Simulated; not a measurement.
Single-point calculation, with input and output: ZrPt

The run: single-point calculation of ZrPt (2 atoms in the cell). Method and program: DFT, PBEsol, all-electron LAPW, no spin polarisation.

The structure derives from a Materials Project entry. Figures and captions count atoms from 1; the log counts them from 0 in places.

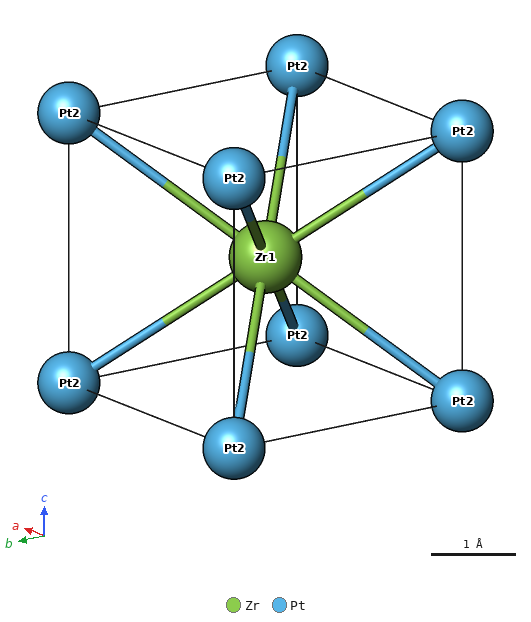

Figure 1. The structure (ball-and-stick view of the cell of the calculation, seen at an oblique angle; atoms are numbered from 1 in the order of the input). Near neighbours in the crystal (not all of them lie inside the picture): Zr has 8 Pt at 2.91 Å; Pt has 8 Zr at 2.91 Å.

## The input
```yaml
crystal:
  lattice:
    - [3.360111, 0.0, 0.0]
    - [0.0, 3.360111, 0.0]
    - [0.0, 0.0, 3.360111]
  atoms:
    - { symbol: Zr, position: [0.5, 0.5, 0.5] }
    - { symbol: Pt, position: [0.0, 0.0, 0.0] }
kpoints:
  mp_grid: { grid: [9, 9, 9] }
scf:
  occupations: { method: fermi_dirac, width: 0.05 }
hamiltonian:
  xc: pbesol
  pseudopotentials: { kind: all_electron, lapw: { basis_error: 0.001 } }
output:
  forces: true
  stress: true
  eigenvalues: true
  populations: true
```

Launched with:
```bash
dft run input.yaml --threads 1 --pin off --max-ram 2048MiB --backend cpu --events-out ev --progress --plain --runs-dir out
```

## The program's output
```
Zr: projections on atomic orbitals take those of the free atom 1s2 2s2 2p6 3s2 3p6 3d10 4s2 4p6 4d2 5s2, of charge +0.00 (hamiltonian.pseudopotentials.projection_atoms)
Pt: projections on atomic orbitals take those of the free atom 1s2 2s2 2p6 3s2 3p6 3d10 4s2 4p6 4d10 4f14 5s2 5p6 5d9 6s1, of charge +0.00 (hamiltonian.pseudopotentials.projection_atoms)
LAPW: plane waves up to 7.626 Å⁻¹, error target 1.0e-3 eV per atom; small_component_spin mean_spin; Zr in spheres of 1.400 Å, 28 of its electrons in bands, Dirac shells []; Pt in spheres of 1.510 Å, 42 of its electrons in bands, Dirac shells [] (how accurate: hamiltonian.pseudopotentials.lapw.basis_error, Limitations)
Engine: dft, x86_64-unknown-linux-gnu
Pseudopotentials: kind: all_electron
Pseudopotential: Zr, LAPW, valence charge 28, lapw/all_electron/scalar/gaussian/Zr, Koelling and Harmon's equation, gaussian nucleus
Pseudopotential: Pt, LAPW, valence charge 42, lapw/all_electron/scalar/gaussian/Pt, Koelling and Harmon's equation, gaussian nucleus
Functional definition: PBEsol
  exchange = pbesol_x
  correlation = pbesol_c
Crystal: 2 atoms, lattice volume = 37.937 Å³
Basis set: ecut = 221.56238576638933 eV, 257 PW (Γ), exchange–correlation at level 2
Bands: 42, of which v1, the nominal top of the filled ones, is band 35 counted from 1 (34 counted from 0)
Symmetry: 48 space group operations
Space group: Pm-3m (ITA 221), of the structure as read, at distance tolerance 3.4e-5 Å
k-points: 35 of 729
Non-local potential: Zr, projectors of the file, none
Non-local potential: Pt, projectors of the file, none
Initial density: superposition of atomic densities (chi_scale 0.1, normalization cell, long waves kept (reshape's long-wave potential 0.00 eV rms))
Initial wavefunctions: plane waves of lowest kinetic energy (no species holds an atomic orbital)
Functional: x = pbesol(κ = 0.804, μ = 0.12345679012345678), c = pbesol(β = 0.046)
iter 1 solved again at ethr=5.38e-4 eV; its pass at ethr=1.00e-1 eV (dr2=3.76e-1 eV) is discarded
SCF iter   1: F=—  HF=-598692.735519 eV  |F-HF|=—  |Δ(HF+E_count)|=         —  Δρ=3.17e-2  dr2=3.77e-1  ethr=5.38e-4  ⟨swp⟩=2.5  Hψ=8986  notcnv=0
preconditioner: auto → Kerker (q_TF=auto, 3.022 Å⁻¹)  [metal: Δε(μ)=0.055 eV  Ē_g=7.839 eV  σ=0.050 eV  W_gap=0.26  n_scr=18 (ndim 8)  ℏωp=22.6 eV  f_vac=0.000  D(μ)=2.66/eV (n_scr^D=26)]
SCF iter   2: F=—  HF=-598692.881695 eV  |F-HF|=—  |Δ(HF+E_count)|=   1.46e-1  Δρ=4.43e-2  dr2=1.59e0  ethr=5.38e-4  ⟨swp⟩=2.9  Hψ=4530  notcnv=0
SCF iter   3: F=—  HF=-598691.926478 eV  |F-HF|=—  |Δ(HF+E_count)|=   9.55e-1  Δρ=1.66e-2  dr2=2.03e-1  ethr=5.38e-4  ⟨swp⟩=2.0  Hψ=4304  notcnv=0
iter 4 solved again at ethr=1.55e-5 eV; its pass at ethr=2.89e-4 eV (dr2=1.08e-2 eV) is discarded
SCF iter   4: F=—  HF=-598691.869033 eV  |F-HF|=—  |Δ(HF+E_count)|=         —  Δρ=4.44e-3  dr2=1.08e-2  ethr=1.55e-5  ⟨swp⟩=2.0  Hψ=7351  notcnv=0
the basis was enlarged: its passes take 127.5 KiB over the memory plan, 1 of 1 planned eigensolver slots
SCF iter   5: F=—  HF=-598691.869411 eV  |F-HF|=—  |Δ(HF+E_count)|=   3.78e-4  Δρ=3.36e-3  dr2=7.52e-3  ethr=1.55e-5  ⟨swp⟩=2.0  Hψ=4388  notcnv=0
SCF iter   6: F=—  HF=-598691.867823 eV  |F-HF|=—  |Δ(HF+E_count)|=   1.59e-3  Δρ=2.00e-3  dr2=3.63e-3  ethr=1.07e-5  ⟨swp⟩=2.0  Hψ=4190  notcnv=0
SCF iter   7: F=—  HF=-598691.867069 eV  |F-HF|=—  |Δ(HF+E_count)|=   7.53e-4  Δρ=9.48e-4  dr2=7.31e-4  ethr=5.18e-6  ⟨swp⟩=2.0  Hψ=4273  notcnv=0
SCF iter   8: F=—  HF=-598691.866884 eV  |F-HF|=—  |Δ(HF+E_count)|=   1.86e-4  Δρ=3.00e-4  dr2=4.74e-5  ethr=1.04e-6  ⟨swp⟩=2.0  Hψ=4389  notcnv=0
SCF iter   9: F=—  HF=-598691.866862 eV  |F-HF|=—  |Δ(HF+E_count)|=   2.21e-5  Δρ=8.90e-5  dr2=2.47e-6  ethr=6.77e-8  ⟨swp⟩=2.0  Hψ=4389  notcnv=0
SCF iter  10: F=—  HF=-598691.866862 eV  |F-HF|=—  |Δ(HF+E_count)|=   4.28e-7  Δρ=3.13e-5  dr2=7.00e-7  ethr=3.52e-9  ⟨swp⟩=2.0  Hψ=4389  notcnv=0
SCF iter  11: F=-598691.866862 eV  HF=-598691.866862 eV  |F-HF|=9.31e-10  |Δ(HF+E_count)|=   1.19e-7  Δρ=8.37e-6  dr2=3.24e-8  ethr=1.00e-9  ⟨swp⟩=2.0  Hψ=4389  notcnv=0
SCF 1 converged in 11 iterations: F = -598691.866862 eV  dr2 = 3.24e-8
```

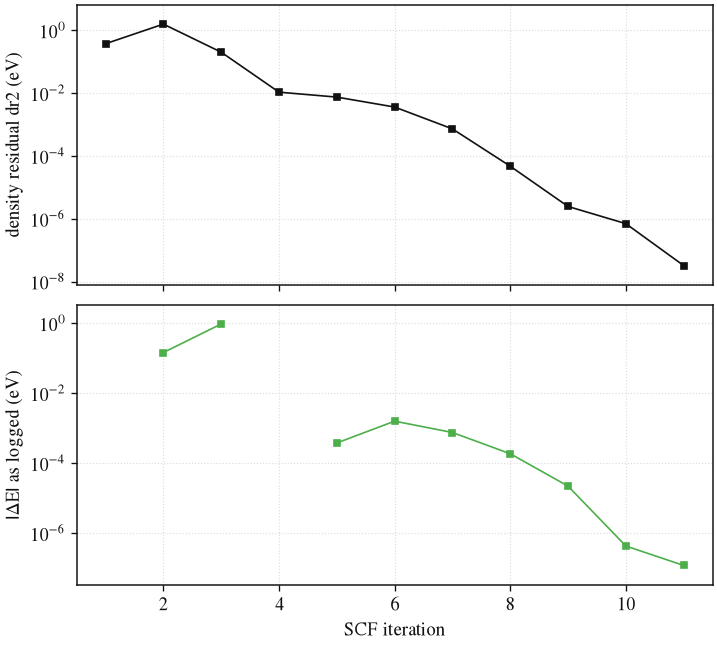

Figure 2. Convergence of the self-consistent field: density residual dr2 and size of the energy change against the SCF iteration. The residual comes down, with one marked jump up, by a factor of about 4, at step 2.

```
SCF converged after 11 iterations
Free energy (F): -598691.866862 eV
Harris-Foulkes:  -598691.866862 eV  (|F-HF|=9.31e-10)
Internal energy: -598691.841673 eV  (E = F + TS)
E sigma→0 (E₀):  -598691.854267 eV
Entropy (-TS):   -0.025189 eV (-12.594 meV/atom)
Fermi energy:    21.371879 eV
--- Per-component energies (eV) ---
  E_band       = -6873.950171
  E_kinetic    = 669760.667686
  E_xc         = -12607.774458
  E_electrostatic = -1255844.734901  (all electrons and nuclei)
  E_smearing   = -0.025189  (= −TS)
  E_closure    = 0.000000  (closes the sum)
  E_atoms      = -598675.265840  (free atoms, spherical and without spin; not in F)
  Σ components = -598691.866862   (vs F -598691.866862, Δ=0.00e0)
  Basis errors (estimates in eV, not in F): energy 2.3e-4 per atom: plane waves 2.0e-4 (1.0e-4 summed), levels above the bands 2.2e-88, relativity 8.3e-9, radial functions 3.5e-5, core shells 6.7e-7; eigenvalues (radial functions only) 1.9e-6; not estimated: angular momenta, meshes, grids; target (lapw.basis_error) 1.0e-3; muffin-tin radii Zr 1.400 Å, Pt 1.510 Å
--- Forces (eV/Å), atoms counted from 1 ---
  atom   1  Zr    -0.00000000     0.00000000     0.00000000
  atom   2  Pt    -0.00000000     0.00000000     0.00000000
  max |Σ_I F_I| component: 8.41e-30 eV/Å
--- Stress (GPa, compression-positive) ---
       -6.748749       0.000000       0.000000
        0.000000      -6.748749       0.000000
        0.000000       0.000000      -6.748749
  P = ⅓ Tr σ = -6.7487 GPa (-67.487 kbar)
--- Band table (eV; the first three rows and the last of 35) ---
  k-point 0: bands = ["-290.7095", "-290.7095", "-290.7095", "-281.9643", "-281.9643", "-281.9643", "-281.9488", "-281.9488", "-148.1434", "-148.1434", "-148.1367", "-148.1367", "-148.1367", "-77.3494", "-45.9177", "-45.9060", "-45.9060", "-45.9060", "-45.8970", "-45.8970", "-45.8970", "-31.5136", "-31.5136", "-31.5136", "-28.0057", "-5.8840", "-5.8840", "-5.8840", "13.2492", "15.9333", "15.9333", "18.2455", "18.2455", "18.2455", "22.1693", "22.1693", "25.1421", "25.1421", "25.1421", "28.1423", "28.1423", "28.1423"]
  k-point 1: bands = ["-290.7095", "-290.7095", "-290.7095", "-281.9643", "-281.9643", "-281.9643", "-281.9488", "-281.9488", "-148.1434", "-148.1434", "-148.1367", "-148.1367", "-148.1367", "-77.3493", "-45.9177", "-45.9060", "-45.9060", "-45.9060", "-45.8970", "-45.8969", "-45.8969", "-31.5173", "-31.5133", "-31.5133", "-28.0015", "-5.9287", "-5.8817", "-5.8817", "13.4836", "16.0269", "16.0907", "18.2193", "18.2193", "18.2933", "21.9585", "22.2353", "24.4237", "24.4237", "25.0229", "27.3070", "29.1190", "29.1190"]
  k-point 2: bands = ["-290.7095", "-290.7095", "-290.7095", "-281.9643", "-281.9643", "-281.9643", "-281.9488", "-281.9488", "-148.1434", "-148.1434", "-148.1367", "-148.1367", "-148.1367", "-77.3492", "-45.9177", "-45.9060", "-45.9060", "-45.9060", "-45.8970", "-45.8969", "-45.8969", "-31.5268", "-31.5126", "-31.5126", "-27.9907", "-6.0403", "-5.8761", "-5.8761", "14.1465", "16.2906", "16.5028", "18.1604", "18.1604", "18.4202", "21.4106", "22.2153", "23.3051", "23.3051", "24.7204", "25.9491", "31.0147", "31.0147"]
  k-point 34: bands = ["-290.7095", "-290.7095", "-290.7095", "-281.9643", "-281.9643", "-281.9643", "-281.9488", "-281.9488", "-148.1434", "-148.1434", "-148.1367", "-148.1367", "-148.1367", "-77.3479", "-45.9177", "-45.9059", "-45.9059", "-45.9059", "-45.8970", "-45.8970", "-45.8970", "-31.5345", "-31.5344", "-31.5344", "-27.9277", "-6.1566", "-6.1566", "-6.1553", "17.1050", "17.2481", "17.2481", "18.7315", "18.7315", "18.7317", "19.9462", "19.9462", "23.8547", "25.3897", "25.3897", "28.8280", "29.9408", "29.9408"]
--- Löwdin populations: 2 sites ---
  site symbol       q [e]
     0     Zr     39.8656
     1     Pt     77.9160
  spilling = 0.001851 (of n_electrons = 118.000000)
```

## File populations.tsv
```
# site	symbol	l	j	q
# orbitals = lowdin
# n_electrons = 118.000000
# spilling = 0.001851
# projection_atom_Zr: 1s2 2s2 2p6 3s2 3p6 3d10 4s2 4p6 4d2 5s2
# projection_atom_Pt: 1s2 2s2 2p6 3s2 3p6 3d10 4s2 4p6 4d10 4f14 5s2 5p6 5d9 6s1
0	Zr	0_1S	-	1.999998
0	Zr	0_2S	-	1.999916
0	Zr	0_3S	-	1.998424
0	Zr	0_4S	-	1.968684
0	Zr	0_5S	-	0.871486
0	Zr	1_2P	-	5.999999
0	Zr	1_3P	-	5.999958
0	Zr	1_4P	-	5.991034
0	Zr	2_3D	-	9.999983
0	Zr	2_4D	-	3.036072
1	Pt	0_1S	-	1.999999
1	Pt	0_2S	-	1.999982
1	Pt	0_3S	-	1.999774
1	Pt	0_4S	-	1.997774
1	Pt	0_5S	-	1.970484
1	Pt	0_6S	-	1.046551
1	Pt	1_2P	-	6.000000
1	Pt	1_3P	-	5.999998
1	Pt	1_4P	-	5.999904
1	Pt	1_5P	-	5.990275
1	Pt	2_3D	-	10.000000
1	Pt	2_4D	-	9.999980
1	Pt	2_5D	-	8.911297
1	Pt	3_4F	-	13.999969
```

## Summary

| quantity | value |
| --- | --- |
| outcome | converged |
| space group (tolerance 0.01 Å) | Pm-3m (221) |
| electrons in bands (core shells apart) | 70 |
| free energy | −598691.8669 eV |
| Fermi energy | 21.372 eV |
| pressure | −6.75 GPa |
| largest force (length of the vector) | under 0.001 eV/Å |
| hardware | 1 thread of Intel Xeon (Granite Rapids), 192 GiB of memory available, shared host |
| wall time | 9.1 s |
| peak memory | 0.38 GiB |

Settings chosen away from the usual ones: hamiltonian.xc = "pbesol". Spin–orbit coupling is left out, which matters for Pt. The cell is under a tension of 6.7 GPa at this level, so it is not at its equilibrium volume.
